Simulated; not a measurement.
# Optical response of InSe

InSe, trigonal, space group R3m (No. 160), with a = 4.000 Å and c = 25.320 Å. The program computed the response with PBEsol and spin–orbit coupling, from independent transitions between the bands, on a mesh of 10 × 10 × 10 k-points with the bands interpolated in between, with Gaussian lines of 0.17 eV full width.

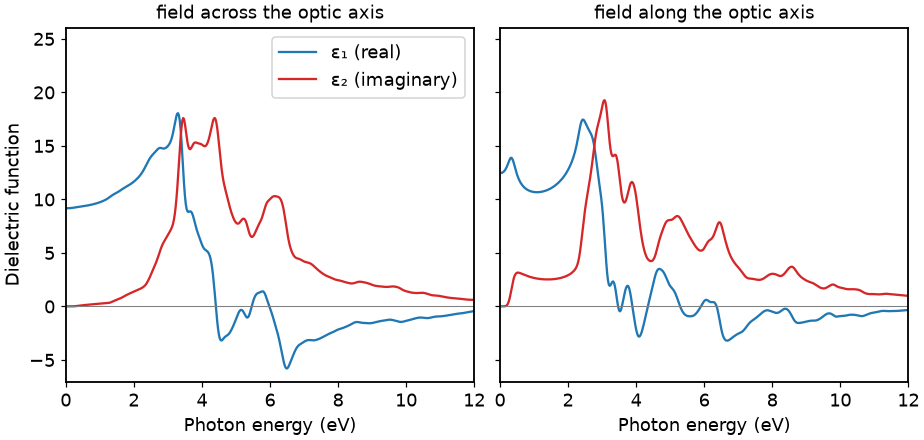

With the ions held still, the dielectric constant at zero frequency is 9.16 with the field across the optic axis; its root, 3.03, is the refractive index between the lattice vibrations and the gap. ε₂ is largest at 4.4 eV (17.6) and almost as large at 3.5 eV, with a further clear peak at 6.1 eV. ε₁ first turns negative at 4.4 eV. With the field along the optic axis, ε₁ starts from 12.45 (an index of 3.53). ε₂ is largest at 3.1 eV, where it reaches 19.3, with further clear peaks at 3.9, 5.2 and 6.4 eV. ε₁ first turns negative at 3.5 eV. The smallest vertical gap is 0.32 eV.

Excitons are missing, so measured absorption is stronger near its onset. Local fields are left out too. Since PBEsol tends to underestimate gaps, a measured spectrum probably starts at higher energy, and what the run absorbs below the true gap is an error of the functional.

Run time: 19 min on 4 threads of AMD EPYC 9B14 (Zen 4), shared host (SCF, optical response and bands, PBEsol, spin-orbit, InSe, 4 atoms, k-mesh 7×7×7, cutoff 420 eV, dense mesh 10×10×10).
